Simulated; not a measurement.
# Electron–phonon renormalisation of the gap of CdF2, part 3 of 5

Wanted: the zero-point renormalisation and temperature dependence of the gap of CdF2. The cell was relaxed beforehand at this level; its volume lies 4.9 % under that of the starting entry.

DFT LDA, scalar-relativistic, plane waves, PAW; PAW set soft_1.

So far, gap on the ground-state mesh (eV): step 2 (tight relaxation) 2.99; step 3 (effective masses) 2.99; step 5 (phonons) 3.02. Also highest frequency (cm⁻¹): step 5 410.

## Step 6: The crystal at rest

The undisplaced cell with the same mesh and settings, so that errors cancel in the differences.

System of this step: CdF2. The cell holds 81 atoms: 27 Cd and 54 F. Its edges and angles: a = 11.239 Å, b = 11.239 Å, c = 11.239 Å, α = 60.0°, β = 60.0°, γ = 60.0°. It derives from CdF2, repeated 3×3×3.

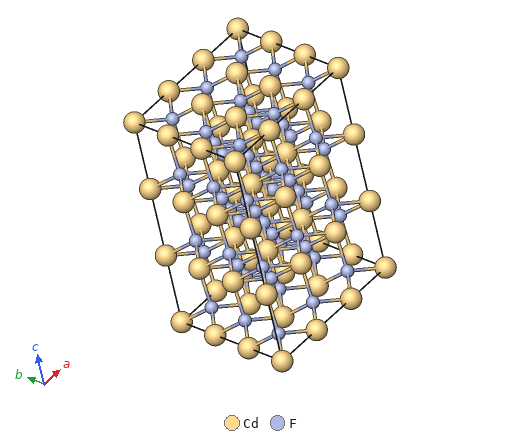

The cell of this step (cadmium orange, fluorine light blue). Some periodic images of atoms are drawn too.

input.yaml

```yaml
crystal:
  lattice:
    - [0.0, 7.9468328721, 7.9468328721]
    - [7.9468328721, 0.0, 7.9468328721]
    - [7.9468328721, 7.9468328721, 0.0]
  atoms:
    - { symbol: Cd, position: [0.0, 0.0, 0.0] }
    - { symbol: Cd, position: [0.3333333333, 0.0, 0.0] }
    - { symbol: Cd, position: [0.6666666667, 0.0, 0.0] }
    - { symbol: Cd, position: [0.0, 0.3333333333, 0.0] }
    - { symbol: Cd, position: [0.3333333333, 0.3333333333, 0.0] }
    - { symbol: Cd, position: [0.6666666667, 0.3333333333, 0.0] }
    - { symbol: Cd, position: [0.0, 0.6666666667, 0.0] }
    - { symbol: Cd, position: [0.3333333333, 0.6666666667, 0.0] }
    - { symbol: Cd, position: [0.6666666667, 0.6666666667, 0.0] }
    - { symbol: Cd, position: [0.0, 0.0, 0.3333333333] }
    - { symbol: Cd, position: [0.3333333333, 0.0, 0.3333333333] }
    - { symbol: Cd, position: [0.6666666667, 0.0, 0.3333333333] }
    - { symbol: Cd, position: [0.0, 0.3333333333, 0.3333333333] }
    - { symbol: Cd, position: [0.3333333333, 0.3333333333, 0.3333333333] }
    - { symbol: Cd, position: [0.6666666667, 0.3333333333, 0.3333333333] }
    - { symbol: Cd, position: [0.0, 0.6666666667, 0.3333333333] }
    - { symbol: Cd, position: [0.3333333333, 0.6666666667, 0.3333333333] }
    - { symbol: Cd, position: [0.6666666667, 0.6666666667, 0.3333333333] }
    - { symbol: Cd, position: [0.0, 0.0, 0.6666666667] }
    - { symbol: Cd, position: [0.3333333333, 0.0, 0.6666666667] }
    - { symbol: Cd, position: [0.6666666667, 0.0, 0.6666666667] }
    - { symbol: Cd, position: [0.0, 0.3333333333, 0.6666666667] }
    - { symbol: Cd, position: [0.3333333333, 0.3333333333, 0.6666666667] }
    - { symbol: Cd, position: [0.6666666667, 0.3333333333, 0.6666666667] }
    - { symbol: Cd, position: [0.0, 0.6666666667, 0.6666666667] }
    - { symbol: Cd, position: [0.3333333333, 0.6666666667, 0.6666666667] }
    - { symbol: Cd, position: [0.6666666667, 0.6666666667, 0.6666666667] }
    - { symbol: F, position: [0.0833333333, 0.0833333333, 0.0833333333] }
    - { symbol: F, position: [0.4166666667, 0.0833333333, 0.0833333333] }
    - { symbol: F, position: [0.75, 0.0833333333, 0.0833333333] }
    - { symbol: F, position: [0.0833333333, 0.4166666667, 0.0833333333] }
    - { symbol: F, position: [0.4166666667, 0.4166666667, 0.0833333333] }
    - { symbol: F, position: [0.75, 0.4166666667, 0.0833333333] }
    - { symbol: F, position: [0.0833333333, 0.75, 0.0833333333] }
    - { symbol: F, position: [0.4166666667, 0.75, 0.0833333333] }
    - { symbol: F, position: [0.75, 0.75, 0.0833333333] }
    - { symbol: F, position: [0.0833333333, 0.0833333333, 0.4166666667] }
    - { symbol: F, position: [0.4166666667, 0.0833333333, 0.4166666667] }
    - { symbol: F, position: [0.75, 0.0833333333, 0.4166666667] }
    - { symbol: F, position: [0.0833333333, 0.4166666667, 0.4166666667] }
    - { symbol: F, position: [0.4166666667, 0.4166666667, 0.4166666667] }
    - { symbol: F, position: [0.75, 0.4166666667, 0.4166666667] }
    - { symbol: F, position: [0.0833333333, 0.75, 0.4166666667] }
    - { symbol: F, position: [0.4166666667, 0.75, 0.4166666667] }
    - { symbol: F, position: [0.75, 0.75, 0.4166666667] }
    - { symbol: F, position: [0.0833333333, 0.0833333333, 0.75] }
    - { symbol: F, position: [0.4166666667, 0.0833333333, 0.75] }
    - { symbol: F, position: [0.75, 0.0833333333, 0.75] }
    - { symbol: F, position: [0.0833333333, 0.4166666667, 0.75] }
    - { symbol: F, position: [0.4166666667, 0.4166666667, 0.75] }
    - { symbol: F, position: [0.75, 0.4166666667, 0.75] }
    - { symbol: F, position: [0.0833333333, 0.75, 0.75] }
    - { symbol: F, position: [0.4166666667, 0.75, 0.75] }
    - { symbol: F, position: [0.75, 0.75, 0.75] }
    - { symbol: F, position: [0.25, 0.25, 0.25] }
    - { symbol: F, position: [0.5833333333, 0.25, 0.25] }
    - { symbol: F, position: [0.9166666667, 0.25, 0.25] }
    - { symbol: F, position: [0.25, 0.5833333333, 0.25] }
    - { symbol: F, position: [0.5833333333, 0.5833333333, 0.25] }
    - { symbol: F, position: [0.9166666667, 0.5833333333, 0.25] }
    - { symbol: F, position: [0.25, 0.9166666667, 0.25] }
    - { symbol: F, position: [0.5833333333, 0.9166666667, 0.25] }
    - { symbol: F, position: [0.9166666667, 0.9166666667, 0.25] }
    - { symbol: F, position: [0.25, 0.25, 0.5833333333] }
    - { symbol: F, position: [0.5833333333, 0.25, 0.5833333333] }
    - { symbol: F, position: [0.9166666667, 0.25, 0.5833333333] }
    - { symbol: F, position: [0.25, 0.5833333333, 0.5833333333] }
    - { symbol: F, position: [0.5833333333, 0.5833333333, 0.5833333333] }
    - { symbol: F, position: [0.9166666667, 0.5833333333, 0.5833333333] }
    - { symbol: F, position: [0.25, 0.9166666667, 0.5833333333] }
    - { symbol: F, position: [0.5833333333, 0.9166666667, 0.5833333333] }
    - { symbol: F, position: [0.9166666667, 0.9166666667, 0.5833333333] }
    - { symbol: F, position: [0.25, 0.25, 0.9166666667] }
    - { symbol: F, position: [0.5833333333, 0.25, 0.9166666667] }
    - { symbol: F, position: [0.9166666667, 0.25, 0.9166666667] }
    - { symbol: F, position: [0.25, 0.5833333333, 0.9166666667] }
    - { symbol: F, position: [0.5833333333, 0.5833333333, 0.9166666667] }
    - { symbol: F, position: [0.9166666667, 0.5833333333, 0.9166666667] }
    - { symbol: F, position: [0.25, 0.9166666667, 0.9166666667] }
    - { symbol: F, position: [0.5833333333, 0.9166666667, 0.9166666667] }
    - { symbol: F, position: [0.9166666667, 0.9166666667, 0.9166666667] }
kpoints:
  mp_grid: { grid: [2, 2, 2] }
hamiltonian:
  xc: lda
  pseudopotentials: { kind: paw, paw: { folder: soft_1 }, xc_functional: pbe }
scf:
  occupations: { method: gaussian, width: 0.01 }
  n_extra_bands: 20
output:
  stress: true
  eigenvalues: true
  eigenstates:
    kpoints:
      - [0.249996514, 0.5, 0.749996514]
      - [0.5, 0.249996514, 0.749996514]
      - [0.249996514, 0.749996514, 0.5]
      - [0.0, 0.0, 0.0]
```

Run with:

```bash
$ dft run input.yaml --threads 4 --pin off --max-ram 10240MiB --backend cpu --events-out ev --progress --plain --runs-dir out
```

Numbers of over 12 decimals in the logs are rounded to 6 here.

Output:

```text
[...]
Crystal: 81 atoms, lattice volume = 1003.719 Å³
Basis set: ecut = 420 eV, 19603 PW (Γ)
Bands: 479, of which v1, the nominal top of the filled ones, is band 459 counted from 1 (458 counted from 0)
Symmetry: 1296 space group operations
[...]
k-points: 3 of 8
[...]
SCF iter   1: F=—  HF=-262222.746293 eV  |F-HF|=—  |Δ(HF+E_count)|=         —  Δρ=2.30e-1  dr2=4.52e2  ethr=3.10e-3  ⟨swp⟩=5.3  Hψ=5021  notcnv=0
[...]
SCF iter  10: F=-262073.185315 eV  HF=-262073.185315 eV  |F-HF|=5.82e-11  |Δ(HF+E_count)|=   5.68e-8  Δρ=2.89e-7  dr2=5.75e-10  ethr=1.09e-11  ⟨swp⟩=10.0  Hψ=5416  notcnv=0
SCF 1 converged in 10 iterations: F = -262073.185315 eV  dr2 = 5.75e-10
[...]
SCF converged after 10 iterations
Free energy (F): -262073.185315 eV
[...]
Internal energy: -262073.185315 eV  (E = F + TS)
E sigma→0 (E₀):  -262073.185315 eV
Fermi energy:    8.274429 eV
[...]
--- Stress (GPa, compression-positive) ---
       -0.006098      -0.000000       0.000000
       -0.000000      -0.006098      -0.000000
       -0.000000       0.000000      -0.006098
  P = ⅓ Tr σ = -0.0061 GPa (-0.061 kbar)
--- Band table (eV) ---
  k-point 0: bands = [... 455 lower, 6.5725, 6.5725, 6.5725, 6.5725, 9.7795, 12.7690, 12.7690, 12.7690, ... 16 higher]
  k-point 1: bands = [... 455 lower, 6.6693, 6.6693, 6.6693, 6.6693, 10.8028, 10.8028, 12.5415, 12.5415, ... 16 higher]
  k-point 2: bands = [... 455 lower, 6.7693, 6.7693, 6.7693, 6.7693, 11.0205, 11.0205, 12.0075, 12.0075, ... 16 higher]
```

The job ended after 2.1 min (4 threads of Arm Neoverse V1, shared host; peak memory 8.7 GiB).

Numbers from this step:

```yaml
free_energy: -262073.1853 eV
pressure: -0.006098 GPa
```

From the run's Fermi level; bands 1 to 459 are filled. Levels at the listed points:

| k1 | k2 | k3 | band 457 (eV) | band 458 (eV) | band 459 (eV) | band 460 (eV) | band 461 (eV) | band 462 (eV) |
| --- | --- | --- | --- | --- | --- | --- | --- | --- |
| 0.25 | 0.5 | 0.75 | -1.552 | -1.552 | -1.484 | 3.031 | 3.031 | 3.031 |
| 0.5 | 0.25 | 0.75 | -1.552 | -1.552 | -1.484 | 3.031 | 3.031 | 3.031 |
| 0.25 | 0.75 | 0.5 | -1.552 | -1.552 | -1.484 | 3.031 | 3.031 | 3.031 |
| 0 | 0 | 0 | -1.702 | -1.702 | -1.702 | 1.505 | 4.495 | 4.495 |

The run ends at a pressure of -0.01 GPa.

[end of part 3 of 5]

[Launcher and loader lines and one remark on files are left out of these logs.]

[Logs are printed without paths, hosts, clocks, repeated set-up lines and the standing remarks that a program may print on its own settings, such as how far it seeks lower states.]

[Hosts, paths, dates, database ids (printed as entryN), source tags and the programs' standing remarks are cut or masked in the printed files.]
